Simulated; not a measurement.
# Run report: Rh, single-point calculation

- system: Rh (Fm-3m, 8 atoms in the cell)
- method: DFT PBE, scalar-relativistic, plane waves, PAW, no spin polarisation

The structure derives from an entry of the Crystallography Open Database. It belongs to a series of runs on one base structure; here: the host in the larger cell, on the changed cell's mesh. Figures and captions count atoms from 1; the log counts them from 0 in places.

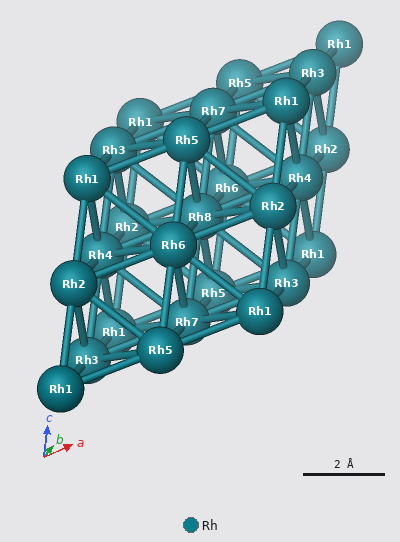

**Figure 1.** The structure (ball-and-stick view of the cell of the calculation, seen slightly off an axis; atoms are numbered from 1 in the order of the input). Near neighbours in the crystal (not all of them lie inside the picture): Rh has 12 Rh at 2.71 Å.

## Results in brief

- outcome: converged
- space group (tolerance 0.01 Å): Fm-3m (225)
- electrons treated: 136
- free energy: −51223.1363 eV
- Fermi energy: 21.769 eV
- gap on the k-point mesh: none (metallic)
- pressure: −0.01 GPa
- largest force (length of the vector): under 0.001 eV/Å
- hardware: 2 threads of Arm Neoverse V2, 24 GiB of memory available, shared host
- wall time: 5 s (CPU time 9.8 s)
- peak memory: 0.52 GiB

## Input file
```yaml
crystal:
  lattice:
    - [0.0, 3.8303804066, 3.8303804066]
    - [3.8303804066, 0.0, 3.8303804066]
    - [3.8303804066, 3.8303804066, 0.0]
  atoms:
    - { symbol: Rh, position: [0.0, 0.0, 0.0] }
    - { symbol: Rh, position: [0.0, 0.0, 0.5] }
    - { symbol: Rh, position: [0.0, 0.5, 0.0] }
    - { symbol: Rh, position: [0.0, 0.5, 0.5] }
    - { symbol: Rh, position: [0.5, 0.0, 0.0] }
    - { symbol: Rh, position: [0.5, 0.0, 0.5] }
    - { symbol: Rh, position: [0.5, 0.5, 0.0] }
    - { symbol: Rh, position: [0.5, 0.5, 0.5] }
basis:
  ecutwfc: 420
kpoints:
  mp_grid: { grid: [8, 8, 8] }
hamiltonian:
  xc: pbe
scf:
  occupations: { method: gaussian, width: 0.1 }
output:
  forces: true
  stress: true
  eigenvalues: true
```

Command:
```bash
dft run input.yaml --threads 2 --pin off --max-ram 5120MiB --backend cpu --events-out ev --progress --plain --runs-dir out
```

## The program's output
```
Engine: dft, aarch64-unknown-linux-gnu
Pseudopotentials: kind: paw
Pseudopotential: Rh, paw, valence charge 17, recommended cutoff 420 eV (normal), Rh.paw
Functional definition: PBE
  parameter kappa = 0.804
  parameter beta = 0.06672455060314922
  exchange = pbe_x(kappa = kappa, mu = beta*pi^2/3)
  correlation = pbe_c(beta = beta)
Crystal: 8 atoms, lattice volume = 112.397 Å³
Basis set: ecut = 420 eV, 2133 PW (Γ), exchange–correlation on 80×80×80 points (8 copies of the dense FFT grid, shifted against one another)
Bands: 82, of which v1, the nominal top of the filled ones, is band 68 counted from 1 (67 counted from 0)
Symmetry: 384 space group operations
Space group: Fm-3m (ITA 225), of the structure as read, at distance tolerance 4.8e-5 Å
k-points: 29 of 512
Non-local potential: Rh, projectors of the file, l = 0: 3, l = 1: 2, l = 2: 2, l = 3: 1
PAW form: soft (Blöchl's): semilocal exchange-correlation on the pseudo side does not see the compensation charge
PAW one-centre angular grid: Rh, 590 points (default); XC on 64 Gauss nodes
Initial density: superposition of atomic densities (neutral atoms: chi_scale 0, normalization atom), corrected by the library's trained network
Initial wavefunctions: pseudopotential atomic-orbital guess
Functional: x = pbe(κ = 0.804, μ = 0.2195149727645171), c = pbe(β = 0.06672455060314922)
SCF iter   1: F=—  HF=-51223.131668 eV  |F-HF|=—  |Δ(HF+E_count)|=         —  Δρ=2.87e-3  dr2=2.91e-3  ethr=1.77e-3  ⟨swp⟩=5.2  Hψ=7547  notcnv=0  defer=35
preconditioner: auto → Kerker (q_TF=auto, 2.816 Å⁻¹)  [metal: Δε(μ)=0.004 eV  Ē_g=6.344 eV  σ=0.100 eV  W_gap=0.02  n_scr=50 (ndim 8)  ℏωp=29.7 eV  f_vac=0.000  D(μ)=12.40/eV (n_scr^D=168)]
SCF iter   2: F=—  HF=-51223.135737 eV  |F-HF|=—  |Δ(HF+E_count)|=   4.07e-3  Δρ=1.55e-3  dr2=6.82e-4  ethr=2.14e-6  ⟨swp⟩=2.9  Hψ=4856  notcnv=0  defer=38
SCF iter   3: F=—  HF=-51223.136357 eV  |F-HF|=—  |Δ(HF+E_count)|=   6.20e-4  Δρ=3.20e-4  dr2=5.96e-5  ethr=5.01e-7  ⟨swp⟩=2.1  Hψ=3309  notcnv=0  defer=38
SCF iter   4: F=—  HF=-51223.136322 eV  |F-HF|=—  |Δ(HF+E_count)|=   3.53e-5  Δρ=6.58e-5  dr2=2.53e-6  ethr=4.38e-8  ⟨swp⟩=2.0  Hψ=2956  notcnv=0  defer=38
SCF iter   5: F=—  HF=-51223.136322 eV  |F-HF|=—  |Δ(HF+E_count)|=   4.22e-7  Δρ=1.20e-5  dr2=1.07e-7  ethr=1.86e-9  ⟨swp⟩=2.0  Hψ=3188  notcnv=0  defer=38
SCF iter   6: F=-51223.136323 eV  HF=-51223.136323 eV  |F-HF|=1.37e-9  |Δ(HF+E_count)|=   2.96e-8  Δρ=2.77e-6  dr2=5.49e-9  ethr=7.35e-11  ⟨swp⟩=7.8  Hψ=7644  notcnv=0
SCF 1 converged in 6 iterations: F = -51223.136323 eV  dr2 = 5.49e-9
  greatest PAW one-centre occupation: 1.000 electrons in one spin orbital (limit 2), on the Rh atom at site 7 (counted from 0), in its partial waves of l = 0
SCF converged after 6 iterations
Free energy (F): -51223.136323 eV
Harris-Foulkes:  -51223.136323 eV  (|F-HF|=1.37e-9)
Internal energy: -51223.074355 eV  (E = F + TS)
E sigma→0 (E₀):  -51223.105339 eV
Entropy (-TS):   -0.061968 eV (-7.746 meV/atom)
Fermi energy:    21.768514 eV
--- Per-component energies (eV) ---
  E_band       = -753.968411
  E_kinetic    = 4582.568770
  E_local      = -12718.816300  (includes V_loc(G=0)·N_el)
  E_nonlocal   = 2836.433275
  E_hartree    = 4470.562778
  E_xc         = -1774.106993
  E_vxc        = -2227.077818  (∫ρ·V_xc dr)
  E_paw        = -28694.921530  (= ΣΔE_a)
  E_vpaw       = -2168.217067  (= ΣTr[D̂ρ^β])
  E_aug_tail   = 0.007082  (compensation charges beyond the density's cutoff)
  E_ewald      = -19924.801437
  E_smearing   = -0.061968  (= −TS)
  E_closure    = -0.000000  (closes the sum)
  Σ components = -51223.136323   (vs F -51223.136323, Δ=0.00e0)
--- Forces (eV/Å), atoms counted from 1 ---
  atom   1  Rh     0.00000000    -0.00000000    -0.00000000
  atom   2  Rh     0.00000000    -0.00000000     0.00000000
  atom   3  Rh     0.00000000    -0.00000000     0.00000000
  atom   4  Rh     0.00000000    -0.00000000     0.00000000
  atom   5  Rh     0.00000000     0.00000000    -0.00000000
  atom   6  Rh     0.00000000    -0.00000000     0.00000000
  atom   7  Rh     0.00000000    -0.00000000    -0.00000000
  atom   8  Rh     0.00000000    -0.00000000     0.00000000
  max |Σ_I F_I| component: 9.58e-28 eV/Å
--- Stress (GPa, compression-positive) ---
       -0.006587      -0.000000      -0.000000
        0.000000      -0.006587       0.000000
        0.000000      -0.000000      -0.006587
  P = ⅓ Tr σ = -0.0066 GPa (-0.066 kbar)
--- Band table (eV; the first three rows and the last of 29) ---
  k-point 0: bands = ["-57.0340", "-56.9311", "-56.9311", "-56.9311", "-56.9311", "-56.8974", "-56.8974", "-56.8974", "-25.2102", "-25.2102", "-25.2102", "-25.2102", "-25.1707", "-25.1707", "-25.1707", "-24.7797", "-24.7797", "-24.7797", "-24.7797", "-24.7797", "-24.7797", "-24.6240", "-24.6240", "-24.6240", "-24.6240", "-24.6240", "-24.6240", "-24.6240", "-24.6240", "-24.5294", "-24.5294", "-24.5294", "13.9721", "15.6598", "15.6598", "15.6598", "15.8348", "15.8348", "15.8348", "15.8348", "16.0206", "16.0206", "16.0206", "18.7262", "18.7262", "18.7262", "18.7262", "18.7262", "18.7262", "18.7262", "18.7262", "18.8004", "18.8004", "18.8004", "20.8169", "20.8169", "22.2983", "22.2983", "22.2983", "22.3282", "22.3282", "22.3282", "22.3282", "22.3282", "22.3282", "22.3282", "22.3282", "22.5303", "22.5303", "22.5303", "22.5303", "22.7305", "22.7305", "22.7305", "22.7305", "22.7305", "22.7305", "25.0142", "25.0142", "25.0142", "30.1954", "30.1954"]
  k-point 1: bands = ["-57.0301", "-56.9350", "-56.9298", "-56.9298", "-56.9298", "-56.8987", "-56.8987", "-56.8987", "-25.1991", "-25.1991", "-25.1991", "-25.1850", "-25.1580", "-25.1580", "-25.1580", "-24.7887", "-24.7887", "-24.7887", "-24.7739", "-24.7739", "-24.7739", "-24.6402", "-24.6402", "-24.6402", "-24.6300", "-24.6300", "-24.6300", "-24.6204", "-24.6204", "-24.5561", "-24.5330", "-24.5330", "14.1263", "15.7581", "15.7581", "15.7581", "15.8696", "15.9494", "15.9494", "15.9494", "16.1104", "16.1104", "16.1104", "18.6255", "18.6255", "18.6255", "18.7337", "18.7668", "18.7668", "18.8340", "18.8340", "18.8340", "18.8601", "18.8601", "20.7843", "20.7843", "21.2449", "21.2449", "21.2449", "21.9533", "22.1637", "22.1637", "22.1637", "22.1867", "22.1867", "22.1867", "22.1987", "22.1987", "22.3364", "22.3364", "22.3364", "22.6537", "22.6537", "22.6537", "23.6047", "23.6047", "23.6047", "25.3670", "25.3670", "25.3670", "30.2569", "30.2569"]
  k-point 2: bands = ["-57.0190", "-56.9463", "-56.9262", "-56.9262", "-56.9262", "-56.9023", "-56.9023", "-56.9023", "-25.1687", "-25.1687", "-25.1687", "-25.1257", "-25.1257", "-25.1257", "-25.1131", "-24.8102", "-24.8102", "-24.8102", "-24.7572", "-24.7572", "-24.7572", "-24.6850", "-24.6850", "-24.6850", "-24.6470", "-24.6470", "-24.6470", "-24.6318", "-24.6103", "-24.6103", "-24.5434", "-24.5434", "14.5632", "15.9487", "16.0175", "16.0175", "16.0175", "16.2530", "16.2530", "16.2530", "16.3942", "16.3942", "16.3942", "18.3655", "18.3655", "18.3655", "18.5760", "18.8790", "18.8790", "19.0092", "19.0092", "19.1504", "19.1504", "19.1504", "20.1515", "20.1515", "20.1515", "20.7132", "20.7229", "20.7229", "21.1303", "21.1303", "21.1303", "21.7003", "21.7003", "21.7003", "21.8523", "21.8523", "22.3601", "22.3601", "22.3601", "22.5586", "22.5586", "22.5586", "24.6689", "24.6689", "24.6689", "25.8751", "25.8751", "25.8751", "30.4696", "30.4696"]
  k-point 28: bands = ["-56.9557", "-56.9557", "-56.9557", "-56.9557", "-56.9072", "-56.9072", "-56.9072", "-56.9072", "-25.0195", "-25.0195", "-25.0195", "-25.0195", "-24.9340", "-24.9340", "-24.9340", "-24.9340", "-24.9311", "-24.9311", "-24.9311", "-24.9311", "-24.7099", "-24.7099", "-24.7099", "-24.7099", "-24.7033", "-24.7033", "-24.7033", "-24.7033", "-24.6198", "-24.6198", "-24.6198", "-24.6198", "16.8339", "16.8339", "16.8339", "16.8339", "17.3486", "17.3486", "17.3486", "17.3486", "17.5253", "17.5253", "17.5253", "17.5253", "17.9099", "17.9099", "17.9099", "17.9099", "18.1323", "18.1323", "18.1323", "18.1323", "18.8124", "18.8124", "18.8124", "18.8124", "20.3700", "20.3700", "20.3700", "20.3700", "20.5506", "20.5506", "20.5506", "20.5506", "20.5608", "20.5608", "20.5608", "20.5608", "21.8890", "21.8890", "21.8890", "21.8890", "22.5577", "22.5577", "22.5577", "22.5577", "27.7222", "27.7222", "27.7222", "27.7222", "32.6970", "32.6970"]
```

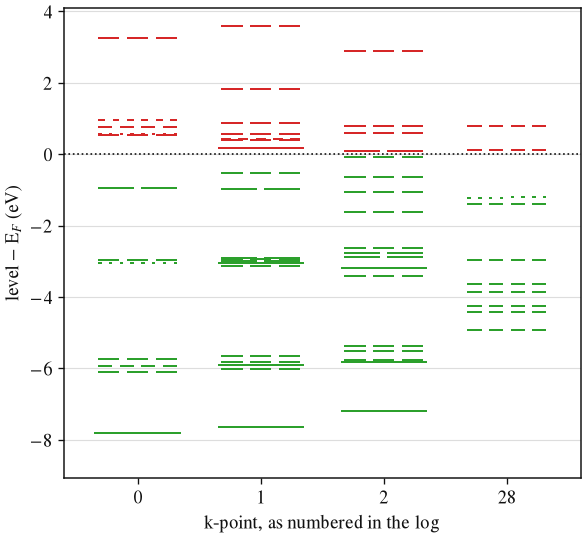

**Figure 2.** Kohn–Sham levels near the Fermi level (dotted) at the few k-points that the log prints; levels within 0.02 eV of each other stand side by side. The system is metallic on the full mesh.
